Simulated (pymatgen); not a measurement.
# InSe: X-ray and neutron lines compared

InSe (space group R3m, No. 160); a = 4.000 Å and c = 25.320 Å. Both patterns were computed from this one structure by kinematic theory, for Cu Kα radiation (1.5418 Å) and neutrons of 1.594 Å (nuclear scattering alone). The axis Q = 4π sin θ/λ doesn’t depend on the wavelength, so lines of the same planes stand at the same place.

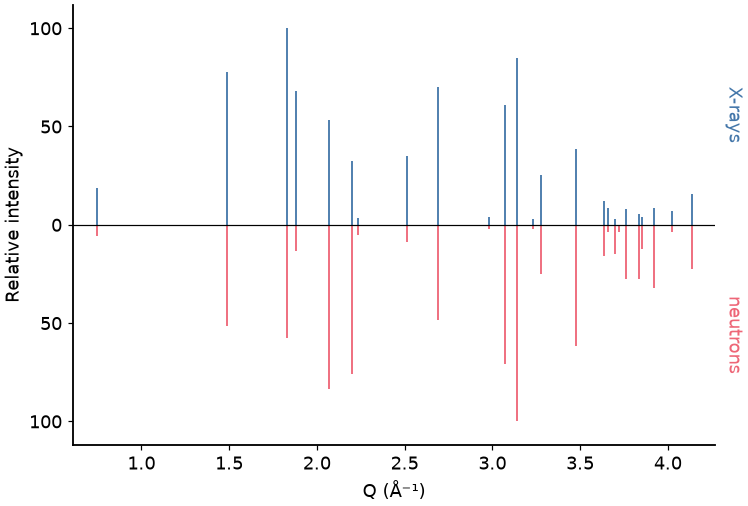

In the range that both cover, (101) (d = 3.432 Å) is the strongest line with X-rays and (110) (d = 2.000 Å) with neutrons. (015) goes from 33 % with X-rays to 76 % with neutrons. (012) goes from 68 % with X-rays to 13 % with neutrons. X-rays scatter from electrons, so In with 49 of them outweighs Se with 34, and the atoms' scattering falls off towards high Q. Neutrons scatter from nuclei, without such a fall-off, and with scattering lengths that have nothing to do with the number of electrons: 4.1 fm for In and 8.0 fm for Se. The X-ray pattern was computed with B factors of 0.9 to 1.1 Å², the neutron pattern with the atoms at rest. Both patterns are scaled to their strongest line in the range shown; lines under about 0.5 % are missing.

What the underlying runs cost (pymatgen, InSe), all on 1 thread of Arm Neoverse V1, shared host:

| run | wall time |
| --- | --- |
| X-ray powder pattern | 1.5 s |
| neutron powder pattern | 1.5 s |
